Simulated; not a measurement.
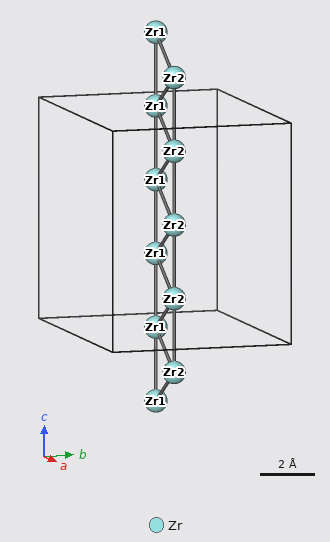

Fig. 1: The structure (ball-and-stick view of the 3 repeat of the cell, with the vacuum cut short, seen slightly off an axis; bonded neighbours outside the cell are drawn too; atoms are numbered from 1 in the order of the input). Near neighbours in the crystal (not all of them lie inside the picture): Zr has 4 Zr at 2.69 to 2.79 Å.

# Single-point calculation of Zr

System: Zr (2 atoms in the cell).
Method: DFT, PBEsol, plane waves, PAW, spin-polarised.

The structure derives from an entry of the Crystallography Open Database. Figures and captions count atoms from 1; the log counts them from 0 in places.

Input file:
```yaml
crystal:
  lattice:
    - [11.5, 0.0, 0.0]
    - [0.0, 9.3, 0.0]
    - [0.0, 0.0, 2.7891065592]
  atoms:
    - { symbol: Zr, position: [0.3998343258, 0.5, 0.0], spin: 1.5 }
    - { symbol: Zr, position: [0.6001656742, 0.5, 0.5], spin: 1.5 }
basis:
  ecutwfc: 420
kpoints:
  mp_grid: { grid: [1, 1, 22] }
hamiltonian:
  xc: pbesol
scf:
  occupations: { method: methfessel_paxton, width: 0.1 }
output:
  forces: true
  eigenvalues: true
  stress: true
magnetization:
  spin_polarized: true
```

Hardware: 2 threads of Intel Xeon @ 2.50GHz (Skylake/Cascade Lake), 32 GiB of memory available, shared host.

Command:
```bash
dft run input.yaml --threads 2 --pin off --max-ram 5120MiB --backend cpu --events-out ev --progress --plain --runs-dir out
```

The program's output:
```
Engine: dft, x86_64-unknown-linux-gnu
Pseudopotentials: kind: paw
Pseudopotential: Zr, paw, valence charge 12, recommended cutoff 420 eV (normal), Zr.paw
Functional definition: PBEsol
  exchange = pbesol_x
  correlation = pbesol_c
Crystal: 2 atoms, lattice volume = 298.295 Å³
Basis set: ecut = 420 eV, 5837 PW (Γ), exchange–correlation on 160×128×40 points (8 copies of the dense FFT grid, shifted against one another)
Bands: 18, of which v1, the nominal top of the filled ones, is band 12 counted from 1 (11 counted from 0)
Symmetry: 8 space group operations
Space group: Pmma (ITA 51), of the structure as read, at distance tolerance 6.7e-5 Å
Magnetic group: BNS 51.289 (UNI 387), of the structure as read, at distance tolerance 6.7e-5 Å
k-points: 12 of 22
Non-local potential: Zr, projectors of the file, l = 0: 3, l = 1: 2, l = 2: 2, l = 3: 2
PAW form: soft (Blöchl's): semilocal exchange-correlation on the pseudo side does not see the compensation charge
PAW frozen core: Zr, regenerated for the run's functional, and the local potential with it (the file was generated under x = pbe(κ = 0.804, μ = 0.2195149727645171), c = pbe(β = 0.06672455060314922))
PAW one-centre angular grid: Zr, 590 points (default); XC on 64 Gauss nodes
Initial density: superposition of atomic densities (neutral atoms: chi_scale 0, normalization atom)
Starting moments: Σ|m| = 3 μB on 2 of 2 sites
Initial wavefunctions: pseudopotential atomic-orbital guess
Functional: x = pbesol(κ = 0.804, μ = 0.12345679012345678), c = pbesol(β = 0.046)
SCF iter   1: F=—  HF=-8254.284067 eV  |F-HF|=—  |Δ(HF+E_count)|=         —  Δρ=2.41e-2 (↑1.67e-2 ↓2.41e-2)  dr2=1.35e1  dr2_m=5.13e-1  M=0.501 μB ∫|m|=0.501 μB  β_m=0.30  ethr=3.10e-3  ⟨swp⟩=7.4  Hψ=2398  notcnv=0
Mixer restart at iter 1: flushing history
preconditioner: auto → LDOS  [metal: Δε(μ)=0.108 eV  Ē_g=3.671 eV  σ=0.100 eV  W_gap=0.49  n_scr=30 (ndim 8)  ℏωp=6.1 eV  f_vac=0.615  D(μ)=2.45/eV (n_scr^D=10)]
spin=Collinear: LDOS preconditioning applied to the charge; magnetization (m = ρ↑ − ρ↓) channel mixes plain (no charge-response kernel on spin).
SCF iter   2: F=—  HF=-8252.458571 eV  |F-HF|=—  |Δ(HF+E_count)|=    1.83e0  Δρ=1.69e-2 (↑1.12e-2 ↓1.69e-2)  dr2=4.82e0  dr2_m=2.92e-1  M=0.366 μB ∫|m|=0.367 μB  β_m=0.51  ethr=3.10e-3  ⟨swp⟩=3.3  Hψ=1003  notcnv=0  defer=27
SCF iter   3: F=—  HF=-8252.016654 eV  |F-HF|=—  |Δ(HF+E_count)|=   4.42e-1  Δρ=4.49e-3 (↑4.49e-3 ↓3.65e-3)  dr2=1.80e-1  dr2_m=1.83e-2  M=0.308 μB ∫|m|=0.309 μB  β_m=0.57  ethr=3.10e-3  ⟨swp⟩=4.1  Hψ=1076  notcnv=0  defer=28
SCF iter   4: F=—  HF=-8252.039393 eV  |F-HF|=—  |Δ(HF+E_count)|=   2.27e-2  Δρ=2.22e-3 (↑1.93e-3 ↓2.22e-3)  dr2=5.05e-2  dr2_m=4.69e-3  M=0.289 μB ∫|m|=0.290 μB  β_m=0.73  ethr=7.50e-4  ⟨swp⟩=2.2  Hψ=768  notcnv=0  defer=29
SCF iter   5: F=—  HF=-8252.053604 eV  |F-HF|=—  |Δ(HF+E_count)|=   1.42e-2  Δρ=6.52e-4 (↑6.52e-4 ↓5.06e-4)  dr2=9.23e-3  dr2_m=1.38e-4  M=0.307 μB ∫|m|=0.315 μB  β_m=0.84  ethr=2.10e-4  ⟨swp⟩=2.0  Hψ=629  notcnv=0  defer=29
SCF iter   6: F=—  HF=-8252.056840 eV  |F-HF|=—  |Δ(HF+E_count)|=   3.24e-3  Δρ=2.25e-4 (↑2.25e-4 ↓2.05e-4)  dr2=5.50e-4  dr2_m=7.93e-5  M=0.343 μB ∫|m|=0.357 μB  β_m=0.92  ethr=3.85e-5  ⟨swp⟩=1.8  Hψ=499  notcnv=0  defer=29
SCF iter   7: F=—  HF=-8252.057984 eV  |F-HF|=—  |Δ(HF+E_count)|=   1.14e-3  Δρ=1.07e-4 (↑1.07e-4 ↓1.07e-4)  dr2=6.79e-5  dr2_m=2.63e-5  M=0.378 μB ∫|m|=0.400 μB  β_m=0.96  ethr=2.29e-6  ⟨swp⟩=2.9  Hψ=654  notcnv=0  defer=29
SCF iter   8: F=—  HF=-8252.052263 eV  |F-HF|=—  |Δ(HF+E_count)|=         —  Δρ=2.41e-4 (↑2.33e-4 ↓2.41e-4)  dr2=9.72e-5  dr2_m=1.45e-4  M=0.449 μB ∫|m|=0.471 μB  β_m=0.96  ethr=2.83e-7  ⟨swp⟩=3.7  Hψ=787  notcnv=0  defer=29
Mixer restart at iter 8: flushing history
iteration 8: the input's own smearing fills from here on; a Gaussian of 0.1 eV has filled iterations ahead of it
SCF iter   9: F=—  HF=-8252.052883 eV  |F-HF|=—  |Δ(HF+E_count)|=   6.20e-4  S|Δr|=    0.00e0  Δρ=9.79e-5 (↑7.94e-5 ↓9.79e-5)  dr2=2.96e-5  dr2_m=1.90e-5  M=0.464 μB ∫|m|=0.489 μB  β_m=0.98  ethr=2.83e-7  ⟨swp⟩=2.6  Hψ=693  notcnv=0  defer=29
SCF iter  10: F=—  HF=-8252.052972 eV  |F-HF|=—  |Δ(HF+E_count)|=   8.84e-5  S|Δr|=    0.00e0  Δρ=3.66e-5 (↑3.66e-5 ↓3.44e-5)  dr2=4.41e-6  dr2_m=2.66e-6  M=0.466 μB ∫|m|=0.494 μB  β_m=0.99  ethr=1.23e-7  ⟨swp⟩=2.8  Hψ=703  notcnv=0  defer=29
SCF iter  11: F=—  HF=-8252.052986 eV  |F-HF|=—  |Δ(HF+E_count)|=   1.44e-5  S|Δr|=    0.00e0  Δρ=2.20e-5 (↑1.33e-5 ↓2.20e-5)  dr2=8.78e-6  dr2_m=3.47e-7  M=0.467 μB ∫|m|=0.496 μB  β_m=0.99  ethr=1.84e-8  ⟨swp⟩=2.5  Hψ=680  notcnv=0  defer=29
SCF iter  12: F=—  HF=-8252.052986 eV  |F-HF|=—  |Δ(HF+E_count)|=   5.88e-7  S|Δr|=    0.00e0  Δρ=5.72e-6 (↑5.72e-6 ↓5.19e-6)  dr2=1.93e-7  dr2_m=4.19e-8  M=0.467 μB ∫|m|=0.496 μB  β_m=0.93  ethr=1.84e-8  ⟨swp⟩=2.2  Hψ=639  notcnv=0  defer=29
SCF iter  13: F=—  HF=-8252.052986 eV  |F-HF|=—  |Δ(HF+E_count)|=   1.40e-7  S|Δr|=    0.00e0  Δρ=1.78e-6 (↑1.03e-6 ↓1.78e-6)  dr2=1.07e-8  dr2_m=4.36e-9  M=0.467 μB ∫|m|=0.497 μB  β_m=0.97  ethr=4.17e-10  ⟨swp⟩=13.2  Hψ=2476  notcnv=0
SCF iter  14: F=—  HF=-8252.052986 eV  |F-HF|=—  |Δ(HF+E_count)|=   3.04e-8  S|Δr|=    0.00e0  Δρ=3.88e-7 (↑3.80e-7 ↓3.88e-7)  dr2=1.34e-9  dr2_m=2.46e-10  M=0.467 μB ∫|m|=0.497 μB  β_m=0.95  ethr=4.44e-11  ⟨swp⟩=4.8  Hψ=1484  notcnv=0
SCF iter  15: F=-8252.052986 eV  HF=-8252.052986 eV  |F-HF|=3.64e-11  |Δ(HF+E_count)|=  8.13e-10  S|Δr|=    0.00e0  Δρ=9.60e-8 (↑6.03e-8 ↓9.60e-8)  dr2=5.30e-11  dr2_m=1.08e-11  M=0.467 μB ∫|m|=0.497 μB  ethr=5.56e-12  ⟨swp⟩=3.1  Hψ=937  notcnv=0
SCF 1 converged in 15 iterations: F = -8252.052986 eV  dr2 = 5.30e-11
  greatest PAW one-centre occupation: 0.997 electrons in one spin orbital (limit 2), on the Zr atom at site 1 (counted from 0), in its partial waves of l = 0
```

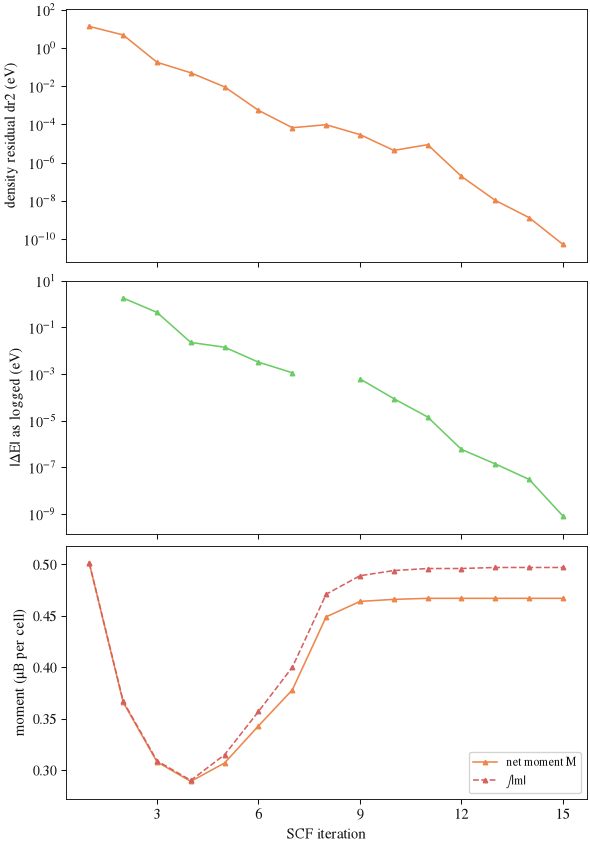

Fig. 2: Convergence of the self-consistent field: density residual dr2, size of the energy change and magnetic moment against the SCF iteration. The residual falls almost steadily, with no more than small rises. The net moment starts and ends at 0.5 μB per cell.

```
this state was not tested for a lower state beside it, because cold or Methfessel-Paxton smearing, or corrected tetrahedra, fill the levels in a way that the test cannot read (fill_not_monotonic; see scf.lower_state_search)
SCF converged after 15 iterations
Magnetization: 0.4670 μB (12.2335 up, 11.7665 down)
Absolute magnetization: 0.4968 μB (∫|ρ↑−ρ↓|, with the PAW one-centre terms)
Spin contamination: 0.0055 ħ² per cell (⟨S²⟩ above its minimum at these occupations)
Per-site moments (μB) at R_I (Å): [(0.04999810959004735, 1.1108680678908012), (0.04999810959004739, 1.1108680678908012)]
Free energy (F): -8252.052986 eV
Harris-Foulkes:  -8252.052986 eV  (|F-HF|=3.64e-11)
Internal energy: -8252.055731 eV  (E = F + TS)
E sigma→0 (E₀):  -8252.053672 eV
Entropy (-TS):   0.002745 eV (1.373 meV/atom)
Fermi energy:    -0.816882 eV
--- Per-component energies (eV) ---
  E_band       = -539.877283
  E_kinetic    = 667.244241
  E_local      = -5571.687710  (includes V_loc(G=0)·N_el)
  E_nonlocal   = 170.201494
  E_hartree    = 2367.899839
  E_xc         = -317.105886
  E_vxc        = -375.732654  (∫ρ·V_xc dr)
  E_paw        = -5802.190849  (= ΣΔE_a)
  E_vpaw       = -165.702069  (= ΣTr[D̂ρ^β])
  E_aug_tail   = 0.000049  (compensation charges beyond the density's cutoff)
  E_ewald      = 233.251651
  E_core_change = 0.331441  (= ΣΔE_core)
  E_smearing   = 0.002745  (= −TS)
  E_closure    = 0.000000  (closes the sum)
  Σ components = -8252.052986   (vs F -8252.052986, Δ=0.00e0)
--- Forces (eV/Å), atoms counted from 1 ---
  atom   1  Zr    -0.00711408     0.00000000     0.00000000
  atom   2  Zr     0.00711408     0.00000000     0.00000000
  max |Σ_I F_I| component: 8.67e-19 eV/Å
--- Stress (GPa, compression-positive) ---
        0.060162       0.000000       0.000000
        0.000000      -0.046941       0.000000
        0.000000       0.000000       0.016061
  P = ⅓ Tr σ = 0.0098 GPa (0.098 kbar)
--- Band table (eV; the first three rows and the last of 24) ---
  k-point 0 ↑: bands = ["-49.4902", "-49.1829", "-28.2105", "-27.6423", "-27.3730", "-26.7693", "-26.6970", "-26.3182", "-3.6290", "-3.3560", "-1.5672", "-1.2783", "-0.9517", "-0.2858", "0.3341", "0.3871", "0.8177", "1.5012"]
  k-point 1 ↑: bands = ["-49.4844", "-49.1800", "-28.2029", "-27.6370", "-27.3702", "-26.8323", "-26.6717", "-26.3539", "-3.5470", "-3.2487", "-1.5502", "-1.2336", "-0.9592", "-0.2350", "0.3364", "0.3737", "0.7829", "1.4689"]
  k-point 2 ↑: bands = ["-49.4673", "-49.1715", "-28.1811", "-27.6212", "-27.3621", "-26.9619", "-26.6517", "-26.4562", "-3.3109", "-2.9333", "-1.5031", "-1.1029", "-0.9964", "-0.0771", "0.3208", "0.3388", "0.7029", "1.3459"]
  k-point 11 ↓: bands = ["-49.0802", "-49.0802", "-28.3342", "-28.3342", "-27.2626", "-27.2626", "-27.0162", "-27.0162", "-2.1768", "-2.1768", "-1.8478", "-1.8478", "1.5378", "1.5378", "1.9700", "1.9700", "1.9974", "1.9974"]
```

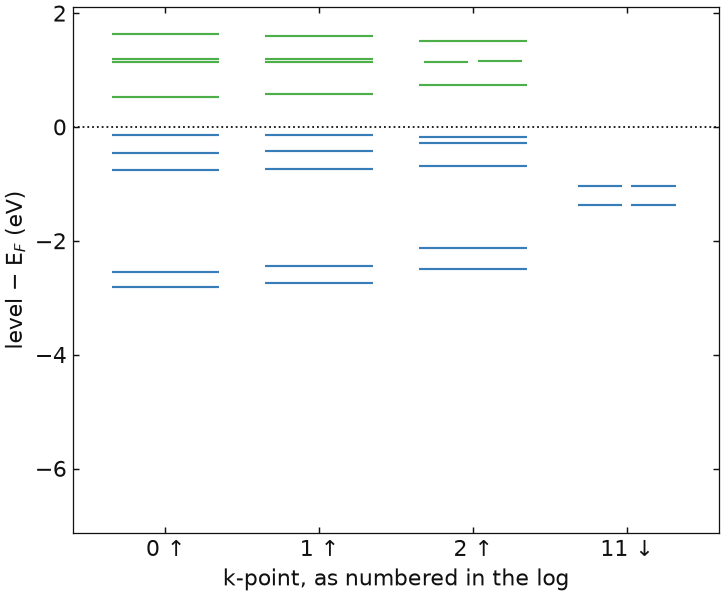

Fig. 3: Kohn–Sham levels near the Fermi level (dotted) at the few k-points that the log prints; levels within 0.02 eV of each other stand side by side. The system is metallic on the full mesh.

Results in brief:

| quantity | value |
| --- | --- |
| outcome | converged |
| electrons treated | 24 |
| free energy | −8252.0530 eV |
| Fermi energy | −0.817 eV |
| gap on the k-point mesh | none (metallic) |
| net moment of the cell | 0.47 μB |
| integrated absolute moment | 0.50 μB |
| largest force (length of the vector) | 0.007 eV/Å |
| wall time | 8.8 s (CPU time 17 s) |
| peak memory | 0.62 GiB |

Notes:

Settings chosen away from the usual ones: scf.occupations.method set to methfessel_paxton (from gaussian); scf.occupations.width set to 0.1 (from 0.05). Warnings of the run: the state was not tested for a lower one.
